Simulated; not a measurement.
# CH5BFNSi: one molecule under many settings, part 2 of 2

Gaussian basis; the settings change from run to run.

## Step 7: PBE0-DH/pcseg-2

Options: charge -1, multiplicity 2, atoms shaken by 0.15 Å.

File in.yaml:

```yaml
crystal:
  periodic: [false, false, false]
  atoms:
    - {symbol: F, position_ang: [-2.218023, -0.319740, 1.642495]}
    - {symbol: C, position_ang: [-1.545245, 0.384251, 0.961506]}
    - {symbol: N, position_ang: [-0.853420, 0.372753, 0.551741]}
    - {symbol: B, position_ang: [-0.264201, 0.327739, -0.680452]}
    - {symbol: Si, position_ang: [1.518088, -0.615005, -0.872407]}
    - {symbol: H, position_ang: [-1.768750, 1.534092, 1.748931]}
    - {symbol: H, position_ang: [-0.535662, 0.706517, -1.921763]}
    - {symbol: H, position_ang: [1.805342, -1.929597, -1.395966]}
    - {symbol: H, position_ang: [1.917963, -1.035677, 0.389545]}
    - {symbol: H, position_ang: [2.616714, 0.185323, -1.303565]}
basis:
  gaussian: {orbitals: pcseg-2}
total_charge: -1
magnetization: {spin_polarized: true, initial_magnetization: 1}
hamiltonian: {xc: {name: PBE0-DH}}
```

Started as:

```bash
dft run in.yaml --threads 4 --pin off --events-out ev --progress --plain --max-ram 10444MiB
```

Standard output (excerpt; [...] marks lines left out):

```text
Functional definition: PBE0-DH
  name "PBE0-DH"
  cite "Brémond & Adamo, J. Chem. Phys. 135, 024106 (2011) doi:10.1063/1.3604569"
  cite "Perdew, Burke & Ernzerhof, Phys. Rev. Lett. 77, 3865 (1996) doi:10.1103/PhysRevLett.77.3865"
[...]
1319 factors; integrals over basis functions are off by at most 9.4e-4 eV
[...]
mean field -13844.31838511 eV, -508.7693166367 hartree, gradient 9.5e-6 eV, S^2 0.758786; 0 other end points of the search recorded, 0 dependent functions left out
9 core orbitals not correlated: weight in the atoms' cores, before any rotation towards them, 1.000 or more for the frozen orbitals, at most 0.000 for the correlated occupied ones
reference -13844.31841096 eV, -508.7693175867 hartree; 15, 14 occupied and 200, 201 virtual orbitals, 1319 factors
second order -26.60122457 eV of doubles, -0.00000000 eV of singles
Total energy: -13847.64356403 eV, -508.8915147082 hartree
```

Wall time 6.5 s (4 threads of Arm Neoverse V1, shared host); peak memory 0.63 GiB.

⟨S²⟩ 0.759.

## Step 8: wB97M-V/cc-pVTZ-DK

Options: the search for lower states set to full.

File in.yaml:

```yaml
crystal:
  periodic: [false, false, false]
  atoms:
    - {symbol: F, position_ang: [-2.478502, -0.429694, 1.752655]}
    - {symbol: C, position_ang: [-1.665625, 0.540739, 1.320356]}
    - {symbol: N, position_ang: [-1.000954, 0.429596, 0.296252]}
    - {symbol: B, position_ang: [-0.245340, 0.251896, -0.819058]}
    - {symbol: Si, position_ang: [1.602188, -0.553645, -0.677256]}
    - {symbol: H, position_ang: [-1.689201, 1.400470, 1.986279]}
    - {symbol: H, position_ang: [-0.704861, 0.594699, -1.871510]}
    - {symbol: H, position_ang: [1.680876, -1.792988, -1.500707]}
    - {symbol: H, position_ang: [1.969791, -0.894608, 0.724667]}
    - {symbol: H, position_ang: [2.614728, 0.402434, -1.208579]}
basis:
  gaussian: {orbitals: cc-pVTZ-DK}
hamiltonian: {xc: {name: wB97M-V}}
scf: {lower_state_search: full}
output: {forces: true}
```

The command is unchanged.

Standard output (excerpt; [...] marks lines left out):

```text
Functional definition: wB97M-V
  name "wB97M-V"
  cite "Mardirossian & Head-Gordon, J. Chem. Phys. 144, 214110 (2016) doi:10.1063/1.4952647"
  cite "Becke, J. Chem. Phys. 107, 8554 (1997) doi:10.1063/1.475007"
  cite "Vydrov & Van Voorhis, J. Chem. Phys. 133, 244103 (2010) doi:10.1063/1.3521275"
  # Of w^i u^j: cxij and so on, Table III.
[...]
  gx(w, u) = 1 - cx + cx01*u + cx10*w
  gss(w, u) = css00 + css04*u^4 + css10*w + css20*w^2 + css43*w^4*u^3
  gos(w, u) = cos00 + cos10*w + (cos20 + cos21*u)*w^2 + (cos60 + cos61*u)*w^6
[...]
      + integral(e_c_pw_mod_opposite_spin*gos(b97_w_opposite, b97_u_opposite)) + vv10(b, c)
1287 factors; their error is unknown
289 factors; integrals over basis functions are off by at most 1.3e-5 eV
[...]
Relativity: scalar
Atom 0 at    -2.478502    -0.429694     1.752655 Å, force    -0.091100    -0.123182     0.036448 eV/Å
Atom 1 at    -1.665625     0.540739     1.320356 Å, force     0.074979     0.222821     0.061409 eV/Å
Atom 2 at    -1.000954     0.429596     0.296252 Å, force    -0.164631     0.037247     0.241957 eV/Å
Atom 3 at    -0.245340     0.251896    -0.819058 Å, force     0.163290    -0.018553    -0.409879 eV/Å
Atom 4 at     1.602188    -0.553645    -0.677256 Å, force     0.063424    -0.025745    -0.019889 eV/Å
Atom 5 at    -1.689201     1.400470     1.986279 Å, force     0.010078    -0.093982    -0.085156 eV/Å
Atom 6 at    -0.704861     0.594699    -1.871510 Å, force     0.046768    -0.040913     0.156563 eV/Å
Atom 7 at     1.680876    -1.792988    -1.500707 Å, force     0.002883     0.101152     0.074621 eV/Å
Atom 8 at     1.969791    -0.894608     0.724667 Å, force    -0.028927     0.026699    -0.104899 eV/Å
Atom 9 at     2.614728     0.402434    -1.208579 Å, force    -0.076764    -0.085544     0.048825 eV/Å
Dipole moment:    -0.141053     0.290671     0.226075 e Å
```

Wall time 8.5 s (4 threads of Arm Neoverse V1, shared host); peak memory 0.71 GiB.

Largest force 0.442 eV/Å, dipole 1.89 D.

## Step 9: BHLYP/def2-TZVPP

in.yaml: that of step 8 with these lines changed.

```diff
@@ -14,5 +14,4 @@
 basis:
-  gaussian: {orbitals: cc-pVTZ-DK}
-hamiltonian: {xc: {name: wB97M-V}}
-scf: {lower_state_search: full}
+  gaussian: {orbitals: def2-TZVPP}
+hamiltonian: {xc: {name: BHLYP}}
 output: {forces: true}
```

The command is unchanged.

Standard output (excerpt; [...] marks lines left out):

```text
Functional definition: BHLYP
  name "BHLYP"
  cite "Becke, J. Chem. Phys. 98, 1372 (1993) doi:10.1063/1.464304"
  cite "Becke, Phys. Rev. A 38, 3098 (1988) doi:10.1103/PhysRevA.38.3098"
  cite "Lee, Yang & Parr, Phys. Rev. B 37, 785 (1988) doi:10.1103/PhysRevB.37.785"
[...]
1379 factors; their error is unknown
[...]
mean field -13878.80879712 eV, -510.0368158996 hartree, gradient 3.0e-5 eV, S^2 0.000000; 0 other end points of the search recorded, 0 dependent functions left out
[...]
reference -13878.80898966 eV, -510.0368229752 hartree; 23, 23 occupied and 213, 213 virtual orbitals, 1379 factors
Total energy: -13878.80898966 eV, -510.0368229752 hartree
Atom 0 at    -2.478502    -0.429694     1.752655 Å, force     0.238870     0.292550    -0.124098 eV/Å
Atom 1 at    -1.665625     0.540739     1.320356 Å, force     0.327885    -0.041393    -0.507867 eV/Å
Atom 2 at    -1.000954     0.429596     0.296252 Å, force    -0.552755     0.087795     0.806769 eV/Å
Atom 3 at    -0.245340     0.251896    -0.819058 Å, force    -0.101295     0.061447    -0.170311 eV/Å
Atom 4 at     1.602188    -0.553645    -0.677256 Å, force     0.232597    -0.097007    -0.035336 eV/Å
Atom 5 at    -1.689201     1.400470     1.986279 Å, force    -0.012850    -0.327203    -0.225007 eV/Å
Atom 6 at    -0.704861     0.594699    -1.871510 Å, force     0.098800    -0.076264     0.251019 eV/Å
Atom 7 at     1.680876    -1.792988    -1.500707 Å, force    -0.007140     0.201796     0.144356 eV/Å
Atom 8 at     1.969791    -0.894608     0.724667 Å, force    -0.062487     0.058685    -0.234916 eV/Å
Atom 9 at     2.614728     0.402434    -1.208579 Å, force    -0.161626    -0.160405     0.095391 eV/Å
Dipole moment:    -0.096869     0.309158     0.188325 e Å
```

It took 3.2 s on 4 threads of Arm Neoverse V1, shared host; peak memory 0.59 GiB.

Largest force 0.982 eV/Å, dipole 1.80 D.

## Step 10: CAM-B3LYP/def2-TZVPP

Options: D3(BJ) dispersion.

in.yaml: that of step 9 with these lines changed.

```diff
@@ -15,3 +15,3 @@
   gaussian: {orbitals: def2-TZVPP}
-hamiltonian: {xc: {name: BHLYP}}
+hamiltonian: {xc: {name: CAM-B3LYP}, dispersion: d3bj}
 output: {forces: true}
```

The command is unchanged.

Standard output (excerpt; [...] marks lines left out):

```text
Functional definition: CAM-B3LYP
  name "CAM-B3LYP"
  cite "Yanai, Tew & Handy, Chem. Phys. Lett. 393, 51 (2004) doi:10.1016/j.cplett.2004.06.011"
  cite "Iikura, Tsuneda, Yanai & Hirao, J. Chem. Phys. 115, 3540 (2001) doi:10.1063/1.1383587"
  cite "Becke, Phys. Rev. A 38, 3098 (1988) doi:10.1103/PhysRevA.38.3098"
  cite "Lee, Yang & Parr, Phys. Rev. B 37, 785 (1988) doi:10.1103/PhysRevB.37.785"
  cite "Vosko, Wilk & Nusair, Can. J. Phys. 58, 1200 (1980) doi:10.1139/p80-159"
[...]
  # Exact exchange under (alpha + beta erf(omega r))/r, Becke's under what is left of 1/r.
[...]
1246 factors; their error is unknown
324 factors; integrals over basis functions are off by at most 1.6e-5 eV
[...]
mean field -13879.54197912 eV, -510.0637598412 hartree, gradient 1.7e-5 eV, S^2 0.000000; 0 other end points of the search recorded, 0 dependent functions left out
[...]
Atom 0 at    -2.478502    -0.429694     1.752655 Å, force    -0.073981    -0.093910     0.034398 eV/Å
Atom 1 at    -1.665625     0.540739     1.320356 Å, force     0.252651     0.171481    -0.235155 eV/Å
Atom 2 at    -1.000954     0.429596     0.296252 Å, force    -0.210586     0.027619     0.289023 eV/Å
Atom 3 at    -0.245340     0.251896    -0.819058 Å, force     0.056538    -0.004470    -0.156539 eV/Å
Atom 4 at     1.602188    -0.553645    -0.677256 Å, force     0.073996    -0.030057    -0.028787 eV/Å
Atom 5 at    -1.689201     1.400470     1.986279 Å, force    -0.007606    -0.089349    -0.055293 eV/Å
Atom 6 at    -0.704861     0.594699    -1.871510 Å, force     0.045230    -0.039149     0.141512 eV/Å
Atom 7 at     1.680876    -1.792988    -1.500707 Å, force    -0.002567     0.119484     0.087020 eV/Å
Atom 8 at     1.969791    -0.894608     0.724667 Å, force    -0.038483     0.034738    -0.133694 eV/Å
Atom 9 at     2.614728     0.402434    -1.208579 Å, force    -0.095189    -0.096389     0.057515 eV/Å
Dipole moment:    -0.107297     0.298441     0.195005 e Å
```

Run time: 3.6 s. Hardware: 4 threads of Arm Neoverse V1, shared host; peak memory 0.65 GiB.

Largest force 0.385 eV/Å, dipole 1.79 D.

## Step 11: The runs in one table

```
               level  charge  multiplicity  geometry  functions  energy (eV)    time
    B2GP-PLYP/STO-3G       0             3   relaxed         34   -13686.437   1.2 s
    CAM-B3LYP/6-31G*       0             1    shaken         89   -13875.806   1.4 s
  B2PLYP/aug-cc-pVTZ      -1             2   relaxed        349   -13873.770    52 s
        B97M-V/6-31G       0             1   relaxed         59   -13873.308   3.2 s
     PBE0/def2-mTZVP       0             1   relaxed        113   -13871.286  0.95 s
     PBE0-DH/pcseg-2      -1             2    shaken        224   -13847.644   6.5 s
  wB97M-V/cc-pVTZ-DK       0             1   relaxed        224   -13898.723   8.5 s
    BHLYP/def2-TZVPP       0             1   relaxed        236   -13878.809   3.2 s
CAM-B3LYP/def2-TZVPP       0             1   relaxed        236   -13879.692   3.6 s
```

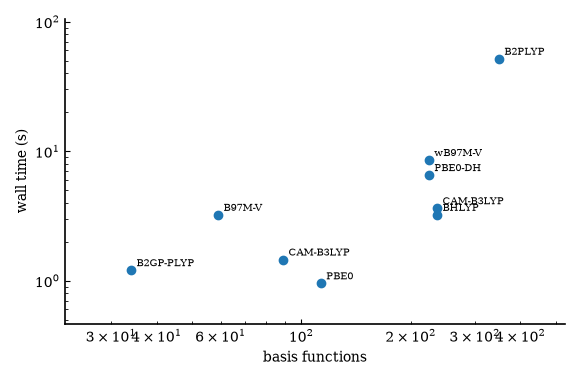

Wall time against the number of basis functions (shared host).

## Step 12: Outcome

This closing draws on all 2 parts.

| quantity | value |
| --- | --- |
| runs | 9 |
| quickest | PBE0/def2-mTZVP, 0.95 s |
| slowest | B2PLYP/aug-cc-pVTZ, 52 s |
| spread of total energies, same state and geometry | 27.4 eV |
| dipole, same state and geometry | 1.79 to 1.89 D |

B2PLYP/aug-cc-pVTZ took 54 times as long as PBE0/def2-mTZVP. The jobs differ in tasks and options as well as level. Total energies at one charge and spin differ by 27 eV between levels, so only differences within one level mean anything. Some of these runs are scalar-relativistic and others not, which shifts the totals of all-electron atoms past neon by several eV an atom and more; core potentials, where a basis has them, take the core out of the total altogether. At the PBE0-D4/def2-TZVP geometry and in the same state, the sound runs without point charges leave forces up to 2.25 eV/Å (B97M-V/6-31G), against 3.0 eV/Å where the atoms were moved. At that geometry and state the dipole changes by 6 % between the lowest and highest value.
